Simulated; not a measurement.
**Te_S in SrAl2S4 (Cccm), charge 0**

Aim: the structure, spin and electronic states of Te_S in SrAl2S4 (Cccm) with charge 0. The model is a cell of 56 host atoms with 1 S taken out and 1 Te put in.

Calculated with an electronic-structure code; plane-wave PAW DFT, PBEsol; relaxation and single points of a defect supercell.

## 1. The starting structure

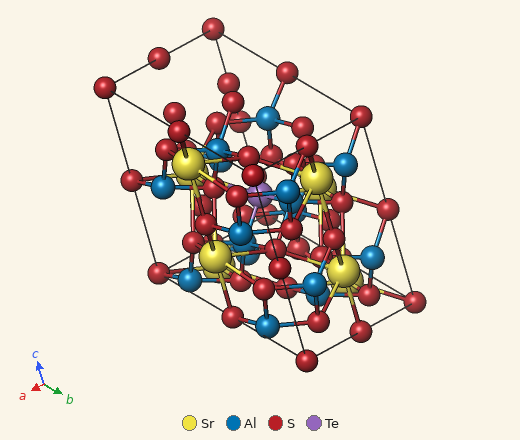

Start, viewed slightly off an axis; strontium yellow, aluminium blue, sulfur red, tellurium purple. Bonds to atoms that aren't drawn are left out. Some periodic images of atoms are drawn too.

The cell holds 56 atoms: 8 Sr, 16 Al, 31 S and 1 Te. Cell: a = 14.695 Å, b = 11.978 Å, c = 11.937 Å, α = 75.8°, β = 52.2°, γ = 52.0°. It derives from SrAl2S4 (space group Cccm). Nearest the centre at fractional (0.417, 0.417, 0.833): Te54 at 0.00 Å, Al12 at 2.27 Å, Al14 at 2.27 Å, Sr6 at 3.11 Å, Sr8 at 3.11 Å, S48 at 3.44 Å, S49 at 3.45 Å, S52 at 3.45 Å.

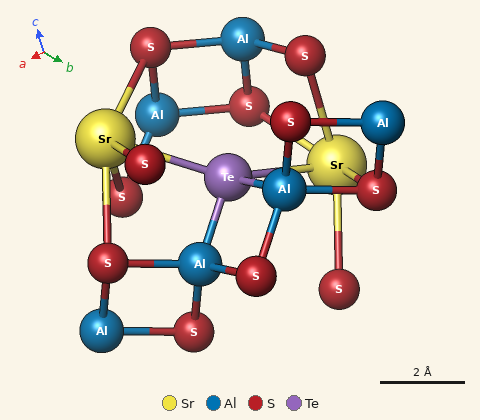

The atoms within 5 Å of the centre.

Known beforehand: the electronic dielectric constant, (5.15, 4.65, 4.64), and the static one, (9.32, 8.46, 7.92), from a response run on this crystal (DFPT, PBEsol) at that run's own cell.

The cell's shortest repeat is 11.8 Å.

## 2. Relaxation, PBEsol

Random displacements of about 0.05 Å break the site symmetry at the start, so that the relaxation can reach a distorted minimum if there is one. Forces are taken at one point at (¼, ¼, ¼).

Input file q0.relax/input.yaml:

```yaml
crystal:
  lattice:
    - [0.0, 10.36681709, 10.41477452]
    - [5.91708563, 0.0, 10.41477452]
    - [5.91708563, 10.36681709, 0.0]
  atoms:
    - { symbol: Sr, position: [0.375, 0.875, 0.125] }
    - { symbol: Sr, position: [0.375, 0.875, 0.625] }
    - { symbol: Sr, position: [0.875, 0.375, 0.125] }
    - { symbol: Sr, position: [0.875, 0.375, 0.625] }
    - { symbol: Sr, position: [0.125, 0.625, 0.375] }
    - { symbol: Sr, position: [0.125, 0.625, 0.875] }
    - { symbol: Sr, position: [0.625, 0.125, 0.375] }
    - { symbol: Sr, position: [0.625, 0.125, 0.875] }
    - { symbol: Al, position: [0.11860939, 0.88139061, 0.11981368] }
    - { symbol: Al, position: [0.11860939, 0.88139061, 0.61981368] }
    - { symbol: Al, position: [0.61860939, 0.38139061, 0.11981368] }
    - { symbol: Al, position: [0.61860939, 0.38139061, 0.61981368] }
    - { symbol: Al, position: [0.38139061, 0.61860939, 0.38018632] }
    - { symbol: Al, position: [0.38139061, 0.61860939, 0.88018632] }
    - { symbol: Al, position: [0.88139061, 0.11860939, 0.38018632] }
    - { symbol: Al, position: [0.88139061, 0.11860939, 0.88018632] }
    - { symbol: Al, position: [0.36981368, 0.13018632, 0.36860939] }
    - { symbol: Al, position: [0.36981368, 0.13018632, 0.86860939] }
    - { symbol: Al, position: [0.86981368, 0.63018632, 0.36860939] }
    - { symbol: Al, position: [0.86981368, 0.63018632, 0.86860939] }
    - { symbol: Al, position: [0.13018632, 0.36981368, 0.13139061] }
    - { symbol: Al, position: [0.13018632, 0.36981368, 0.63139061] }
    - { symbol: Al, position: [0.63018632, 0.86981368, 0.13139061] }
    - { symbol: Al, position: [0.63018632, 0.86981368, 0.63139061] }
    - { symbol: S, position: [0.32363615, 0.67636385, 0.09106717] }
    - { symbol: S, position: [0.32363615, 0.67636385, 0.59106717] }
    - { symbol: S, position: [0.82363615, 0.17636385, 0.09106717] }
    - { symbol: S, position: [0.82363615, 0.17636385, 0.59106717] }
    - { symbol: S, position: [0.17636385, 0.82363615, 0.40893283] }
    - { symbol: S, position: [0.17636385, 0.82363615, 0.90893283] }
    - { symbol: S, position: [0.67636385, 0.32363615, 0.40893283] }
    - { symbol: S, position: [0.67636385, 0.32363615, 0.90893283] }
    - { symbol: S, position: [0.34106717, 0.15893283, 0.07363615] }
    - { symbol: S, position: [0.34106717, 0.15893283, 0.57363615] }
    - { symbol: S, position: [0.84106717, 0.65893283, 0.07363615] }
    - { symbol: S, position: [0.84106717, 0.65893283, 0.57363615] }
    - { symbol: S, position: [0.15893283, 0.34106717, 0.42636385] }
    - { symbol: S, position: [0.15893283, 0.34106717, 0.92636385] }
    - { symbol: S, position: [0.65893283, 0.84106717, 0.42636385] }
    - { symbol: S, position: [0.65893283, 0.84106717, 0.92636385] }
    - { symbol: S, position: [0.41743096, 0.91743096, 0.33256904] }
    - { symbol: S, position: [0.41743096, 0.91743096, 0.83256904] }
    - { symbol: S, position: [0.91743096, 0.41743096, 0.33256904] }
    - { symbol: S, position: [0.91743096, 0.41743096, 0.83256904] }
    - { symbol: S, position: [0.08256904, 0.08256904, 0.16743096] }
    - { symbol: S, position: [0.08256904, 0.08256904, 0.66743096] }
    - { symbol: S, position: [0.58256904, 0.58256904, 0.16743096] }
    - { symbol: S, position: [0.58256904, 0.58256904, 0.66743096] }
    - { symbol: S, position: [0.08256904, 0.58256904, 0.16743096] }
    - { symbol: S, position: [0.08256904, 0.58256904, 0.66743096] }
    - { symbol: S, position: [0.58256904, 0.08256904, 0.16743096] }
    - { symbol: S, position: [0.58256904, 0.08256904, 0.66743096] }
    - { symbol: S, position: [0.41743096, 0.41743096, 0.33256904] }
    - { symbol: Te, position: [0.41743096, 0.41743096, 0.83256904] }
    - { symbol: S, position: [0.91743096, 0.91743096, 0.33256904] }
    - { symbol: S, position: [0.91743096, 0.91743096, 0.83256904] }
  host:
    repeats: [1, 1, 1]
    atoms:
      - { symbol: Sr, position: [0.375, 0.875, 0.125] }
      - { symbol: Sr, position: [0.375, 0.875, 0.625] }
      # ... 54 more atoms of the perfect host
basis:
  ecutwfc: 420
  xc_grid: 2
hamiltonian:
  xc: pbesol
kpoints:
  mp_grid: { grid: [1, 1, 1], shift: [0.25, 0.25, 0.25] }
scf:
  occupations: { method: fixed }
  max_iter: 60
output:
  forces: true
  charged_corrections:
    epsilon: [5.15, 4.65, 4.64]
    static_epsilon: [9.32, 8.46, 7.92]
    defect_position: [0.417431, 0.417431, 0.832569]
relax:
  f_tol: 0.02
  max_steps: 80
  random_displacement: { amplitude: 0.05, seed: 7835 }
checkpoint:
  write: "../q0.relax.run"
  compress: false
  write_wavefunctions: true
  write_every: 100000
```

Launch:

```console
dft run input.yaml --threads 4 --pin off --max-ram 7536MiB --backend cpu --events-out ev --progress --plain --runs-dir out
```

Numbers of over 12 decimals in the logs are rounded to 6 here.

The program printed:

```text
[... repeated set-up lines and file paths are left out, and long positions are rounded to six places ...]
Engine: dft, aarch64-unknown-linux-gnu
Pseudopotentials: kind: paw
Pseudopotential: Sr, paw, valence charge 10, recommended cutoff 420 eV (normal), Sr.paw
Pseudopotential: Al, paw, valence charge 3, recommended cutoff 420 eV (normal), Al.paw
Pseudopotential: S, paw, valence charge 6, recommended cutoff 420 eV (normal), S.paw
Pseudopotential: Te, paw, valence charge 16, recommended cutoff 420 eV (normal), Te.paw
Functional definition: PBEsol
  exchange = pbesol_x
  correlation = pbesol_c
Crystal: 56 atoms, lattice volume = 1277.713 Å³
Basis set: ecut = 420 eV, 24919 PW (Γ), exchange–correlation on 200×162×160 points (8 copies of the dense FFT grid, shifted against one another)
Bands: 221, of which v1, the nominal top of the filled ones, is band 165 counted from 1 (164 counted from 0)
Symmetry: 1 space group operations
k-points: 1
Non-local potential: Sr, projectors of the file, l = 0: 3, l = 1: 2, l = 2: 2
Non-local potential: Al, projectors of the file, l = 0: 2, l = 1: 2, l = 2: 1
Non-local potential: S, projectors of the file, l = 0: 2, l = 1: 2, l = 2: 2
Non-local potential: Te, projectors of the file, l = 0: 2, l = 1: 2, l = 2: 2, l = 3: 2
PAW form: soft (Blöchl's): semilocal exchange-correlation on the pseudo side does not see the compensation charge
PAW frozen core: Sr, regenerated for the run's functional, and the local potential with it (the file was generated under x = pbe(κ = 0.804, μ = 0.219515), c = pbe(β = 0.066725))
PAW frozen core: Al, regenerated for the run's functional, and the local potential with it (the file was generated under x = pbe(κ = 0.804, μ = 0.219515), c = pbe(β = 0.066725))
PAW frozen core: S, regenerated for the run's functional, and the local potential with it (the file was generated under x = pbe(κ = 0.804, μ = 0.219515), c = pbe(β = 0.066725))
PAW frozen core: Te, regenerated for the run's functional, and the local potential with it (the file was generated under x = pbe(κ = 0.804, μ = 0.219515), c = pbe(β = 0.066725))
PAW one-centre angular grid: Sr, 110 points (default); XC on 64 Gauss nodes
PAW one-centre angular grid: Al, 110 points (default); XC on 64 Gauss nodes
PAW one-centre angular grid: S, 110 points (default); XC on 64 Gauss nodes
PAW one-centre angular grid: Te, 590 points (default); XC on 64 Gauss nodes
Initial density: superposition of atomic densities (neutral atoms: chi_scale 0, normalization atom), corrected by the library's trained network
Initial wavefunctions: pseudopotential atomic-orbital guess
Functional: x = pbesol(κ = 0.804, μ = 0.123457), c = pbesol(β = 0.046)
SCF iter   1: F=—  HF=-70742.812649 eV  |F-HF|=—  |Δ(HF+E_count)|=         —  Δρ=3.58e-3  dr2=2.58e-1  ethr=1.77e-3  ⟨swp⟩=9.0  Hψ=766  notcnv=0  defer=53
preconditioner: auto → Resta (q_TF=auto, 2.177 Å⁻¹)  ε∞=3.5  [insulator: Δε(μ)=3.747 eV  Ē_g=11.557 eV  n_scr=192 (ndim 8)  ℏωp=18.1 eV  f_vac=0.036  ε∞_Penn≈3.5]
SCF iter   2: F=—  HF=-70742.756482 eV  |F-HF|=—  |Δ(HF+E_count)|=   5.62e-2  Δρ=1.52e-3  dr2=4.27e-2  ethr=7.81e-5  ⟨swp⟩=3.0  Hψ=354  notcnv=0  defer=54
SCF iter   3: F=—  HF=-70742.751024 eV  |F-HF|=—  |Δ(HF+E_count)|=   5.46e-3  Δρ=3.70e-4  dr2=1.62e-3  ethr=1.30e-5  ⟨swp⟩=4.0  Hψ=304  notcnv=0  defer=54
SCF iter   4: F=—  HF=-70742.752523 eV  |F-HF|=—  |Δ(HF+E_count)|=   1.50e-3  Δρ=6.91e-5  dr2=8.90e-5  ethr=4.90e-7  ⟨swp⟩=2.0  Hψ=324  notcnv=0  defer=54
SCF iter   5: F=—  HF=-70742.752553 eV  |F-HF|=—  |Δ(HF+E_count)|=   3.02e-5  Δρ=2.07e-5  dr2=1.00e-5  ethr=2.70e-8  ⟨swp⟩=2.0  Hψ=335  notcnv=0  defer=54
SCF iter   6: F=-70742.752560 eV  HF=-70742.752559 eV  |F-HF|=1.56e-6  |Δ(HF+E_count)|=   5.53e-6  Δρ=6.46e-6  dr2=1.04e-6  ethr=3.03e-9  ⟨swp⟩=5.0  Hψ=745  notcnv=0
SCF 1 converged in 6 iterations: F = -70742.752560 eV  dr2 = 1.04e-6
  greatest PAW one-centre occupation: 0.999 electrons in one spin orbital (limit 2), on the Te atom at site 53 (counted from 0), in its partial waves of l = 2
relax step   1: F+E_penalty+E_count = -70742.75256029 eV  Δ(F+E_penalty+E_count) = +0.000e0 eV  max|allowed force component| = 7.040e0 eV/Å  Δτ_max = 0.0000 Å  (6 SCF iters, dr2 threshold 1.00e-5 eV, accepted)
[... the SCF cycles and remarks between the steps are left out from here to the last step ...]
relax step   2: F+E_penalty+E_count = -70744.46978445 eV  Δ(F+E_penalty+E_count) = -1.717e0 eV  max|allowed force component| = 1.037e0 eV/Å  Δτ_max = 0.1950 Å  (5 SCF iters, dr2 threshold 1.00e-4 eV, accepted)
relax step   3: F+E_penalty+E_count = -70744.70874514 eV  Δ(F+E_penalty+E_count) = -2.390e-1 eV  max|allowed force component| = 2.136e-1 eV/Å  Δτ_max = 0.1525 Å  (5 SCF iters, dr2 threshold 6.73e-5 eV, accepted)
relax step   4: F+E_penalty+E_count = -70744.75087677 eV  Δ(F+E_penalty+E_count) = -4.213e-2 eV  max|allowed force component| = 2.015e-1 eV/Å  Δτ_max = 0.1250 Å  (6 SCF iters, dr2 threshold 2.85e-6 eV, accepted)
relax step   5: F+E_penalty+E_count = -70744.77212245 eV  Δ(F+E_penalty+E_count) = -2.125e-2 eV  max|allowed force component| = 2.269e-2 eV/Å  Δτ_max = 0.0492 Å  (5 SCF iters, dr2 threshold 2.54e-6 eV, accepted)
SCF iter   1: F=—  HF=-70744.771684 eV  |F-HF|=—  |Δ(HF+E_count)|=         —  Δρ=2.11e-4  dr2=6.14e-4  ethr=1.54e-6  ⟨swp⟩=6.0  Hψ=414  notcnv=0  defer=54
SCF iter   2: F=—  HF=-70744.771599 eV  |F-HF|=—  |Δ(HF+E_count)|=   8.43e-5  Δρ=1.13e-4  dr2=1.57e-4  ethr=1.86e-7  ⟨swp⟩=3.0  Hψ=382  notcnv=0  defer=54
SCF iter   3: F=—  HF=-70744.771555 eV  |F-HF|=—  |Δ(HF+E_count)|=   4.46e-5  Δρ=1.83e-5  dr2=4.42e-6  ethr=4.74e-8  ⟨swp⟩=2.0  Hψ=322  notcnv=0  defer=54
SCF iter   4: F=—  HF=-70744.772554 eV  |F-HF|=—  |Δ(HF+E_count)|=   9.99e-4  Δρ=4.49e-6  dr2=3.77e-7  ethr=1.34e-9  ⟨swp⟩=2.0  Hψ=335  notcnv=0  defer=51
SCF iter   5: F=-70744.772554 eV  HF=-70744.772554 eV  |F-HF|=4.89e-8  |Δ(HF+E_count)|=   2.57e-7  Δρ=1.44e-6  dr2=5.68e-8  ethr=3.03e-11  ⟨swp⟩=5.0  Hψ=753  notcnv=0
SCF 6 converged in 5 iterations: F = -70744.772554 eV  dr2 = 5.68e-8
relax step   6: F+E_penalty+E_count = -70744.77255405 eV  Δ(F+E_penalty+E_count) = -4.316e-4 eV  max|allowed force component| = 9.163e-3 eV/Å  Δτ_max = 0.0064 Å  (5 SCF iters, accepted)
NSCF: frozen V_eff on 1 k-points
the band table was solved once a step of the walk had ended and its energy, with any forces and stress, was formed, with the checks that follow a solve (1217 applications of the Hamiltonian). They found nothing against the state; [...]
SCF converged after 5 iterations
Free energy (F): -70744.772554 eV
Harris-Foulkes:  -70744.772554 eV  (|F-HF|=4.89e-8)
Internal energy: -70744.772554 eV  (E = F + TS)
E sigma→0 (E₀):  -70744.772554 eV
Fermi energy:    4.803505 eV
--- Per-component energies (eV) ---
  E_band       = -1221.809915
  E_kinetic    = 5864.055468
  E_local      = -11899.756518  (includes V_loc(G=0)·N_el)
  E_nonlocal   = 2367.484794
  E_hartree    = 3989.330908
  E_xc         = -5131.700463
  E_vxc        = -4603.752766  (∫ρ·V_xc dr)
  E_paw        = -51128.720617  (= ΣΔE_a)
  E_vpaw       = -928.503107  (= ΣTr[D̂ρ^β])
  E_aug_tail   = -0.000194  (compensation charges beyond the density's cutoff)
  E_ewald      = -14809.142181
  E_core_change = 3.676247  (= ΣΔE_core)
  E_smearing   = -0.000000  (= −TS)
  E_closure    = -0.000000  (closes the sum)
  Σ components = -70744.772554   (vs F -70744.772554, Δ=0.00e0)
--- Forces (eV/Å), atoms counted from 1 ---
  atom   1  Sr     0.00091313    -0.00176574     0.00001175
  atom   2  Sr     0.00085128    -0.00113537    -0.00098420
  [... 3 atoms left out ...]
  atom   6  Sr    -0.00013016     0.00634788     0.00291916
  [... 1 atom left out ...]
  atom   8  Sr     0.00060971    -0.00331976    -0.00086375
  [... 3 atoms left out ...]
  atom  12  Al     0.00214179    -0.00110743    -0.00260123
  [... 1 atom left out ...]
  atom  14  Al    -0.00529999    -0.00198839    -0.00331486
  [... 13 atoms left out ...]
  atom  28  S      0.00034957    -0.00081048     0.00066518
  [... 1 atom left out ...]
  atom  30  S      0.00322552    -0.00076390     0.00153042
  [... 17 atoms left out ...]
  atom  48  S      0.00885547     0.00129824     0.00401161
  atom  49  S      0.00237459     0.00108797    -0.00195670
  [... 2 atoms left out ...]
  atom  52  S      0.00158522    -0.00070523    -0.00225562
  [... 1 atom left out ...]
  atom  54  Te     0.00039642     0.00124064     0.00319466
  [... 2 atoms left out ...]
  max |Σ_I F_I| component: 5.14e-5 eV/Å
--- Band table (eV) ---
  k-point 0: bands = ["-29.9279", "-29.9141", "-29.8439", "-29.8430", [... 213 left out ...] "10.8024", "10.8946", "10.9439", "10.9923"]
--- Relaxed structure (6 steps of the walk, 6 accepted, 0 SCFs on fresh bases) ---
  F+E_penalty+E_count = -70744.77255405 eV   max|allowed force component| = 9.163e-3 eV/Å
  atoms:
    - { symbol: Sr, position: [0.372296, 0.876905, 0.127977] }
    - { symbol: Sr, position: [0.374686, 0.876987, 0.623913] }
    [... 3 atoms left out ...]
    - { symbol: Sr, position: [0.108419, 0.638249, 0.882320] }
    [... 1 atom left out ...]
    - { symbol: Sr, position: [0.639059, 0.107686, 0.870815] }
    [... 3 atoms left out ...]
    - { symbol: Al, position: [0.631093, 0.380075, 0.609491] }
    [... 1 atom left out ...]
    - { symbol: Al, position: [0.381150, 0.631182, 0.879008] }
    [... 13 atoms left out ...]
    - { symbol: S, position: [0.831948, 0.173403, 0.585780] }
    [... 1 atom left out ...]
    - { symbol: S, position: [0.174294, 0.831399, 0.908518] }
    [... 17 atoms left out ...]
    - { symbol: S, position: [0.586321, 0.585054, 0.663450] }
    - { symbol: S, position: [0.077494, 0.584006, 0.170498] }
    [... 2 atoms left out ...]
    - { symbol: S, position: [0.585136, 0.076700, 0.667738] }
    [... 1 atom left out ...]
    - { symbol: Te, position: [0.407174, 0.407586, 0.843992] }
    [... 2 atoms left out ...]
```

It took 70 s on 4 threads of Arm Neoverse V1, shared host; peak memory 2 GiB; 4.5 min of CPU time.

Relaxation path:

| step | energy less that of the first step (eV) | largest force component (eV/Å) |
| --- | --- | --- |
| 1 | 0.0000 | 7.0402 |
| 2 | -1.7172 | 1.0374 |
| 3 | -1.9562 | 0.2136 |
| 4 | -1.9983 | 0.2015 |
| 5 | -2.0196 | 0.0227 |
| 6 | -2.0200 | 0.0092 |

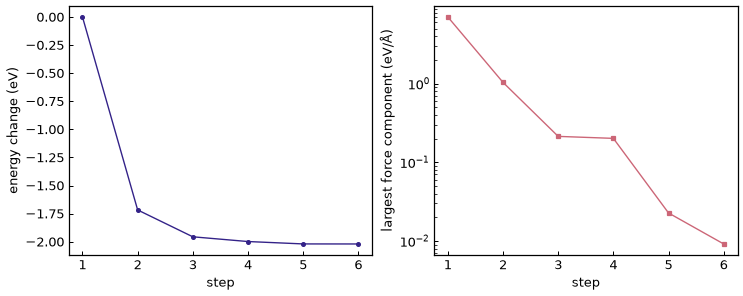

Energy and largest force along the relaxation.

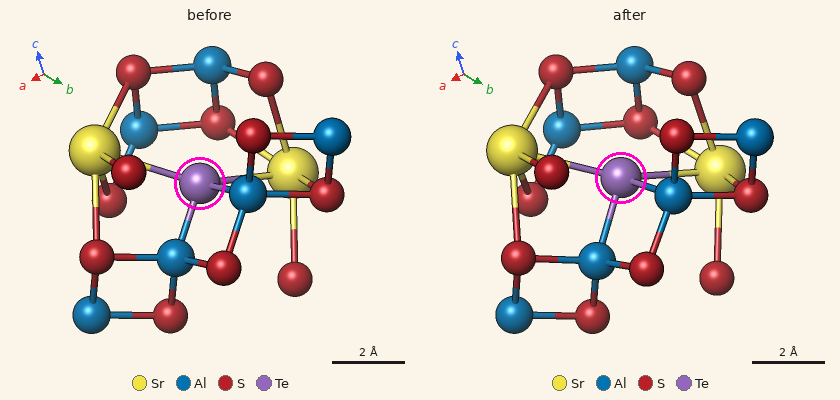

Before and after: the atoms that start within 5 Å of the centre. Te54, which moves most, is ringed if it is among them.

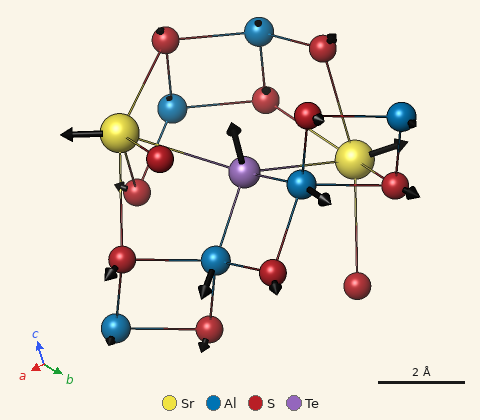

Displacements in the relaxation from the typed sites near the centre, exaggerated, the mean shift taken out; the longest in the cell stands for 0.21 Å.

The atoms that moved most (Å, from the sites as typed, ahead of the random displacement, the mean shift of all atoms taken out):

| atom | dx | dy | dz | length |
| --- | --- | --- | --- | --- |
| Te54 | 0.010 | 0.010 | -0.208 | 0.209 |
| Sr8 | -0.127 | 0.100 | -0.033 | 0.165 |
| Sr6 | 0.122 | -0.098 | -0.034 | 0.160 |
| Al14 | 0.068 | -0.017 | 0.129 | 0.147 |
| Al12 | -0.069 | 0.020 | 0.117 | 0.137 |
| S28 | -0.049 | 0.029 | 0.057 | 0.080 |
| S30 | 0.044 | -0.028 | 0.060 | 0.079 |
| S48 | -0.009 | -0.004 | 0.066 | 0.067 |

The largest force component ends at 0.0092 eV/Å, within the tolerance of 0.02 eV/Å. The energy fell by 2.02 eV, counted from the randomly displaced start.

Neighbours of Te54 at the end:

| atom | distance (Å) |
| --- | --- |
| Al14 | 2.566 |
| Al12 | 2.569 |
| Sr8 | 3.210 |
| Sr6 | 3.213 |
| S49 | 3.377 |
| S52 | 3.397 |
| Al21 | 3.618 |
| Al18 | 3.620 |

(Continued in part 2 of 2.)

[Logs are printed without paths, hosts, clocks, repeated set-up lines and the standing remarks that a program may print on its own settings, such as how far it seeks lower states.]

[Hosts, paths, dates, database ids (printed as entryN), source tags and the programs' standing remarks are cut or masked in the printed files.]

[A defect's name tells the site on which it was built; relaxed atoms can leave that site.]

[For some hosts the program warned that the k-mesh of the response run may be too coarse for force constants and the static dielectric constant; such warnings are not shown here.]
